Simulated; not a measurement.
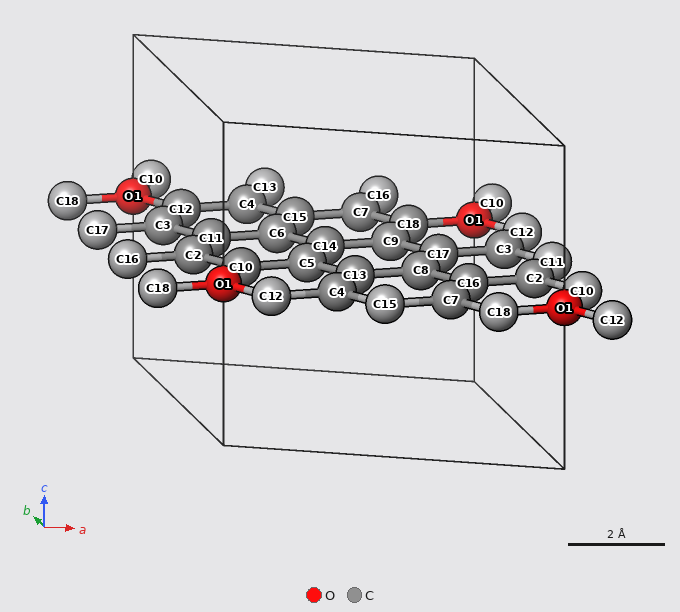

*The structure as given in the input (ball-and-stick view of the cell of the calculation, with the vacuum cut short, seen slightly off an axis; neighbours outside the cell are drawn fainter; atoms are numbered from 1 in the order of the input).*

## Geometry relaxation, with input and output: C17O (part 1 of 3)

System: C17O (slab, 18 atoms in the cell).
Method: DFT PBE+D3(BJ), scalar-relativistic, plane waves, PAW, spin-polarised.

The structure derives from a Materials Project entry. It belongs to a series of runs on one base structure; here: O in place of C, atoms relaxed. Figures and captions count atoms from 1; the log counts them from 0 in places.

## Input file
```yaml
crystal:
  lattice:
    - [7.3971292536, -8.7e-09, 0.0]
    - [-3.6985646193, 6.406101853, 0.0]
    - [0.0, 0.0, 18.0]
  atoms:
    - { symbol: O, position: [0.0, 0.0, 0.5], spin: 1.0 }
    - { symbol: C, position: [0.0, 0.3333333333, 0.5] }
    - { symbol: C, position: [0.0, 0.6666666667, 0.5] }
    - { symbol: C, position: [0.3333333333, 0.0, 0.5] }
    - { symbol: C, position: [0.3333333333, 0.3333333333, 0.5] }
    - { symbol: C, position: [0.3333333333, 0.6666666667, 0.5] }
    - { symbol: C, position: [0.6666666667, 0.0, 0.5] }
    - { symbol: C, position: [0.6666666667, 0.3333333333, 0.5] }
    - { symbol: C, position: [0.6666666667, 0.6666666667, 0.5] }
    - { symbol: C, position: [0.1111111111, 0.2222222222, 0.5] }
    - { symbol: C, position: [0.1111111111, 0.5555555556, 0.5] }
    - { symbol: C, position: [0.1111111111, 0.8888888889, 0.5] }
    - { symbol: C, position: [0.4444444444, 0.2222222222, 0.5] }
    - { symbol: C, position: [0.4444444444, 0.5555555556, 0.5] }
    - { symbol: C, position: [0.4444444444, 0.8888888889, 0.5] }
    - { symbol: C, position: [0.7777777778, 0.2222222222, 0.5] }
    - { symbol: C, position: [0.7777777778, 0.5555555556, 0.5] }
    - { symbol: C, position: [0.7777777778, 0.8888888889, 0.5] }
basis:
  ecutwfc: 600.0
  fft_grid_basis: typed
kpoints:
  mp_grid: { grid: [6, 6, 1] }
hamiltonian:
  xc: pbe
  dispersion: d3bj
scf:
  occupations: { method: gaussian, width: 0.05 }
output:
  forces: true
  eigenvalues: true
  populations: true
efield:
  axis: 3
  dipole_correction: true
  ramp_width: 0.04
magnetization:
  spin_polarized: true
relax:
  adjacent_minimum: "off"
  f_tol: 0.04
  max_steps: 40
```

Run on 2 threads of Intel Xeon @ 2.50GHz (Skylake/Cascade Lake), 32 GiB of memory available, shared host.

Launch command:
```bash
dft run input.yaml --threads 2 --pin off --max-ram 4423MiB --backend cpu --events-out ev --progress --plain --runs-dir out
```

## Log
```
Engine: dft, x86_64-unknown-linux-gnu
Pseudopotentials: kind: paw
Pseudopotential: O, paw, valence charge 6, recommended cutoff 420 eV (normal), O.paw
Pseudopotential: C, paw, valence charge 4, recommended cutoff 420 eV (normal), C.paw
Functional definition: PBE
  parameter kappa = 0.804
  parameter beta = 0.06672455060314922
  exchange = pbe_x(kappa = kappa, mu = beta*pi^2/3)
  correlation = pbe_c(beta = beta)
Crystal: 18 atoms, lattice volume = 852.962 Å³
Basis set: ecut = 600 eV, 28469 PW (Γ), exchange–correlation on 120×120×288 points (8 copies of the dense FFT grid, shifted against one another)
Bands: 56, of which v1, the nominal top of the filled ones, is band 37 counted from 1 (36 counted from 0)
Symmetry: 6 space group operations
k-points: 7 of 36 (time reversal used)
Non-local potential: O, projectors of the file, l = 0: 2, l = 1: 2, l = 2: 1
Non-local potential: C, projectors of the file, l = 0: 2, l = 1: 2, l = 2: 1
PAW form: soft (Blöchl's): semilocal exchange-correlation on the pseudo side does not see the compensation charge
PAW one-centre angular grid: O, 110 points (default); XC on 64 Gauss nodes
PAW one-centre angular grid: C, 110 points (default); XC on 64 Gauss nodes
Initial density: superposition of atomic densities (neutral atoms: chi_scale 0, normalization atom)
Starting moments: Σ|m| = 1 μB on 1 of 18 sites
Initial wavefunctions: pseudopotential atomic-orbital guess
Functional: x = pbe(κ = 0.804, μ = 0.2195149727645171), c = pbe(β = 0.06672455060314922)
SCF iter   1: F=—  HF=-4839.328944 eV  |F-HF|=—  |Δ(HF+E_count)|=         —  Δρ=3.03e-2 (↑3.03e-2 ↓2.84e-2)  dr2=2.98e1  dr2_m=5.61e-1  M=0.371 μB ∫|m|=0.498 μB  β_m=0.30  ethr=3.10e-3  p=0.000 e·Å  D=4.11e-14 V/Å  ΔV_dip=-0.00 eV  dr2_dipole=2.16e-10  V_vac-E_F(+/−)=7.12/7.12 eV  ⟨swp⟩=9.0  Hψ=4503  notcnv=0  defer=83
efield: sawtooth ramp at fractional position 0.9800 (placed from the atoms, in the widest stretch of the axis that holds none; the zero of the levels goes with the place), width 0.0400; the density the first Hamiltonian is built on has a dipole p = 0.000 e·Å; the dipole correction subtracts the counter field D = 4.11e-14 V/Å, which shifts the + side's vacuum level by -0.00 eV against the − side's; the planar-averaged density in the ramp window peaks in size at 3.3e-8 e/Å³
preconditioner: auto → LDOS  [metal: Δε(μ)=0.026 eV  Ē_g=15.902 eV  σ=0.050 eV  W_gap=0.29  n_scr=82 (ndim 8)  ℏωp=10.8 eV  f_vac=0.747  D(μ)=5.67/eV (n_scr^D=24)]
spin=Collinear: LDOS preconditioning applied to the charge; magnetization (m = ρ↑ − ρ↓) channel mixes plain (no charge-response kernel on spin).
SCF iter   2: F=—  HF=-4833.298298 eV  |F-HF|=—  |Δ(HF+E_count)|=    6.03e0  Δρ=2.03e-2 (↑2.03e-2 ↓1.84e-2)  dr2=1.30e1  dr2_m=3.46e-1  M=0.227 μB ∫|m|=0.343 μB  β_m=0.30  ethr=3.10e-3  p=0.000 e·Å  D=4.67e-6 V/Å  ΔV_dip=-0.00 eV  dr2_dipole=2.33e-10  V_vac-E_F(+/−)=6.08/6.08 eV  ⟨swp⟩=2.3  Hψ=1511  notcnv=0  defer=184  κ⁻¹=1.0e0(r=1)
SCF iter   3: F=—  HF=-4829.112447 eV  |F-HF|=—  |Δ(HF+E_count)|=    4.19e0  Δρ=1.05e-2 (↑1.05e-2 ↓7.22e-3)  dr2=1.61e0  dr2_m=2.18e-1  M=0.056 μB ∫|m|=0.201 μB  β_m=0.30  ethr=3.10e-3  p=0.000 e·Å  D=7.09e-6 V/Å  ΔV_dip=-0.00 eV  dr2_dipole=4.73e-10  V_vac-E_F(+/−)=4.28/4.28 eV  ⟨swp⟩=4.9  Hψ=1613  notcnv=0  defer=181  κ⁻¹=5.3e-3(r=2)
SCF iter   4: F=—  HF=-4829.090156 eV  |F-HF|=—  |Δ(HF+E_count)|=   2.23e-2  Δρ=7.08e-3 (↑7.08e-3 ↓4.59e-3)  dr2=5.36e-1  dr2_m=1.22e-1  M=0.056 μB ∫|m|=0.175 μB  β_m=0.30  ethr=2.17e-3  p=0.000 e·Å  D=4.56e-6 V/Å  ΔV_dip=-0.00 eV  dr2_dipole=2.74e-10  V_vac-E_F(+/−)=3.80/3.80 eV  ⟨swp⟩=6.9  Hψ=1674  notcnv=0  defer=162  κ⁻¹=7.6e-4(r=3)
SCF iter   5: F=—  HF=-4829.096357 eV  |F-HF|=—  |Δ(HF+E_count)|=   6.20e-3  Δρ=4.56e-3 (↑4.56e-3 ↓2.90e-3)  dr2=1.80e-1  dr2_m=6.91e-2  M=0.056 μB ∫|m|=0.150 μB  β_m=0.30  ethr=7.24e-4  p=-0.000 e·Å  D=-1.03e-6 V/Å  ΔV_dip=0.00 eV  dr2_dipole=3.51e-12  V_vac-E_F(+/−)=3.63/3.63 eV  ⟨swp⟩=3.4  Hψ=1351  notcnv=0  defer=161  κ⁻¹=5.0e-4(r=4)
SCF iter   6: F=—  HF=-4829.101222 eV  |F-HF|=—  |Δ(HF+E_count)|=   4.87e-3  Δρ=3.25e-3 (↑3.25e-3 ↓1.83e-3)  dr2=5.33e-2  dr2_m=3.93e-2  M=0.055 μB ∫|m|=0.135 μB  β_m=0.30  ethr=2.43e-4  p=-0.000 e·Å  D=-2.82e-6 V/Å  ΔV_dip=0.00 eV  dr2_dipole=7.93e-11  V_vac-E_F(+/−)=3.60/3.60 eV  ⟨swp⟩=5.3  Hψ=1145  notcnv=0  defer=160  κ⁻¹=3.9e-4(r=5)
SCF iter   7: F=—  HF=-4829.112838 eV  |F-HF|=—  |Δ(HF+E_count)|=   1.16e-2  Δρ=2.29e-3 (↑2.29e-3 ↓1.43e-3)  dr2=2.12e-2  dr2_m=2.26e-2  M=0.054 μB ∫|m|=0.121 μB  β_m=0.42  ethr=7.20e-5  p=-0.000 e·Å  D=-1.82e-6 V/Å  ΔV_dip=0.00 eV  dr2_dipole=4.38e-11  V_vac-E_F(+/−)=3.66/3.66 eV  ⟨swp⟩=3.9  Hψ=1008  notcnv=0  defer=161
Mixer restart at iter 7: flushing history
spin-set hold released at iteration 7 (site moments contracting): the magnetisation degrees of freedom join the quasi-Newton model from the next iteration; the mixer history was flushed
SCF iter   8: F=—  HF=-4829.119222 eV  |F-HF|=—  |Δ(HF+E_count)|=   6.38e-3  Δρ=1.58e-3 (↑1.58e-3 ↓9.02e-4)  dr2=1.01e-2  dr2_m=9.69e-3  M=0.051 μB ∫|m|=0.107 μB  β_m=0.58  ethr=2.86e-5  p=-0.000 e·Å  D=-1.09e-6 V/Å  ΔV_dip=0.00 eV  dr2_dipole=2.02e-11  V_vac-E_F(+/−)=3.68/3.68 eV  ⟨swp⟩=2.0  Hψ=830  notcnv=0  defer=160
density mixer auto → msr1: a metal under ldos (density of states about μ 0.37 of a free-electron gas's, 82 screened modes)
SCF iter   9: F=—  HF=-4829.128988 eV  |F-HF|=—  |Δ(HF+E_count)|=   9.77e-3  Δρ=4.00e-4 (↑4.00e-4 ↓2.69e-4)  dr2=2.62e-3  dr2_m=1.41e-4  M=0.038 μB ∫|m|=0.070 μB  β_m=0.58  ethr=1.37e-5  p=0.000 e·Å  D=4.10e-7 V/Å  ΔV_dip=-0.00 eV  dr2_dipole=1.79e-12  V_vac-E_F(+/−)=3.72/3.72 eV  ⟨swp⟩=4.4  Hψ=1241  notcnv=0  defer=160
SCF iter  10: F=—  HF=-4829.130071 eV  |F-HF|=—  |Δ(HF+E_count)|=   1.08e-3  Δρ=2.26e-4 (↑1.77e-4 ↓2.26e-4)  dr2=8.07e-4  dr2_m=4.05e-5  M=0.032 μB ∫|m|=0.058 μB  β_m=0.79  ethr=3.54e-6  p=0.000 e·Å  D=2.50e-7 V/Å  ΔV_dip=-0.00 eV  dr2_dipole=3.78e-13  V_vac-E_F(+/−)=3.73/3.73 eV  ⟨swp⟩=4.3  Hψ=1294  notcnv=0  defer=159
SCF iter  11: F=—  HF=-4829.131116 eV  |F-HF|=—  |Δ(HF+E_count)|=   1.04e-3  Δρ=8.99e-5 (↑6.75e-5 ↓8.99e-5)  dr2=1.30e-4  dr2_m=9.26e-6  M=0.022 μB ∫|m|=0.040 μB  β_m=0.82  ethr=1.09e-6  p=-0.000 e·Å  D=-6.33e-8 V/Å  ΔV_dip=0.00 eV  dr2_dipole=2.80e-15  V_vac-E_F(+/−)=3.74/3.74 eV  ⟨swp⟩=3.7  Hψ=1252  notcnv=0  defer=159
SCF iter  12: F=—  HF=-4829.131318 eV  |F-HF|=—  |Δ(HF+E_count)|=   2.02e-4  Δρ=3.94e-5 (↑3.21e-5 ↓3.94e-5)  dr2=2.81e-5  dr2_m=3.82e-6  M=0.017 μB ∫|m|=0.030 μB  β_m=0.83  ethr=1.76e-7  p=-0.000 e·Å  D=-5.17e-8 V/Å  ΔV_dip=0.00 eV  dr2_dipole=1.19e-14  V_vac-E_F(+/−)=3.74/3.74 eV  ⟨swp⟩=3.1  Hψ=1378  notcnv=0  defer=159
SCF iter  13: F=—  HF=-4829.131364 eV  |F-HF|=—  |Δ(HF+E_count)|=   4.55e-5  Δρ=2.48e-5 (↑2.26e-5 ↓2.48e-5)  dr2=1.76e-5  dr2_m=1.77e-6  M=0.013 μB ∫|m|=0.024 μB  β_m=0.68  ethr=3.79e-8  p=-0.000 e·Å  D=-1.89e-8 V/Å  ΔV_dip=0.00 eV  dr2_dipole=4.68e-15  V_vac-E_F(+/−)=3.74/3.74 eV  ⟨swp⟩=42.6  Hψ=8422  notcnv=0
SCF iter  14: F=—  HF=-4829.131366 eV  |F-HF|=—  |Δ(HF+E_count)|=   1.96e-6  Δρ=1.26e-5 (↑1.26e-5 ↓1.26e-5)  dr2=4.26e-7  dr2_m=1.15e-6  M=0.011 μB ∫|m|=0.020 μB  β_m=0.84  ethr=2.37e-8  p=0.000 e·Å  D=8.94e-10 V/Å  ΔV_dip=-0.00 eV  dr2_dipole=1.79e-15  V_vac-E_F(+/−)=3.74/3.74 eV  ⟨swp⟩=17.8  Hψ=3838  notcnv=0
SCF iter  15: F=—  HF=-4829.131369 eV  |F-HF|=—  |Δ(HF+E_count)|=   2.98e-6  Δρ=1.04e-5 (↑9.66e-6 ↓1.04e-5)  dr2=1.51e-7  dr2_m=7.40e-7  M=0.009 μB ∫|m|=0.016 μB  β_m=0.92  ethr=5.75e-10  p=-0.000 e·Å  D=-1.10e-8 V/Å  ΔV_dip=0.00 eV  dr2_dipole=2.76e-15  V_vac-E_F(+/−)=3.74/3.74 eV  ⟨swp⟩=15.6  Hψ=3261  notcnv=0
SCF iter  16: F=—  HF=-4829.131372 eV  |F-HF|=—  |Δ(HF+E_count)|=   3.19e-6  Δρ=6.64e-6 (↑6.64e-6 ↓5.89e-6)  dr2=1.71e-7  dr2_m=2.70e-7  M=0.006 μB ∫|m|=0.010 μB  β_m=0.96  ethr=2.03e-10  p=0.000 e·Å  D=1.61e-8 V/Å  ΔV_dip=-0.00 eV  dr2_dipole=8.36e-15  V_vac-E_F(+/−)=3.74/3.74 eV  ⟨swp⟩=11.9  Hψ=3236  notcnv=0
SCF iter  17: F=-4829.131374 eV  HF=-4829.131374 eV  |F-HF|=2.44e-8  |Δ(HF+E_count)|=   2.05e-6  Δρ=3.29e-6 (↑3.05e-6 ↓3.29e-6)  dr2=3.75e-7  dr2_m=2.17e-8  M=0.002 μB ∫|m|=0.003 μB  ethr=2.03e-10  p=-0.000 e·Å  D=-6.97e-9 V/Å  ΔV_dip=0.00 eV  dr2_dipole=2.63e-15  V_vac-E_F(+/−)=3.74/3.74 eV  ⟨swp⟩=11.1  Hψ=3310  notcnv=0
WARN: the starting moments were not kept: the SCF closed with an absolute magnetisation of 2.5e-3 μB, where they sum to 1 μB in size (1 site). That is at most 0.1 of that sum. Measured as dr2_m measures the in/out step, that magnetisation stands 6.0e-7 eV from none, at or under the dr2_threshold of 4.0e-5 eV: it is no larger than a step whose dr2_m would equal this threshold. The system may hold no moment; this SCF shows only that its start led to no more than that. To try another start: raise the starting moments (crystal.atoms[].spin, magnetization.per_species, magnetization.initial_magnetization, or on a non-collinear deck that types none of these the spinor_matrix: blocks that start its atoms; where the total moment is fixed, keep their sum and leave initial_magnetization as it is; typed ones take the place of any that the run laid by itself, positive ones on a crystal's lanthanoids without a Hubbard term where scf.initial_density.shell_occupations: [] is typed) or, if the notice of its spin-set hold's release reads "site moments contracting" or "site moments show no strong build", lengthen the hold (scf.mixing.spin_hold: { on: { confirm: 4 } }). Each may lead to a state that holds a moment. A second SCF, from the converged charge density, with the starting moments and any scf.initial_density.shell_occupations laid on it anew, would have followed, and was not run: the deck does not ask for one (magnetization.retry_lost_moments is false, the default). To let it run, set magnetization.retry_lost_moments: true and run the deck again, where that key's refused combinations let it; where memory then withholds it, that run's warning says so.
SCF 1 converged in 17 iterations: F = -4829.131374 eV  dr2 = 3.75e-7
  greatest PAW one-centre occupation: 0.843 electrons in one spin orbital (limit 2), on the O atom at site 0 (counted from 0), in its partial waves of l = 0
relax step   1: F+E_penalty+E_count = -4829.13137400 eV  Δ(F+E_penalty+E_count) = +0.000e0 eV  max|allowed force component| = 3.583e0 eV/Å  Δτ_max = 0.0000 Å  (17 SCF iters, dr2 threshold 4.00e-5 eV, accepted)
Initial density: handed on by an earlier stage of this run
Starting moments: Σ|m| = 1 μB on 1 of 18 sites; this step starts from the density that it was given
Initial wavefunctions: those handed on with the density
iter 1 solved again at ethr=3.80e-5 eV; its pass at ethr=3.10e-3 eV (dr2=2.82e-2 eV) is discarded
```

The PBE+D3(BJ) relaxation behind this (18 atoms in its input) took 6 min (wall time) on 2 threads of Intel Xeon Platinum 8259CL (Skylake/Cascade Lake). The machine was shared, and the program was a development build.
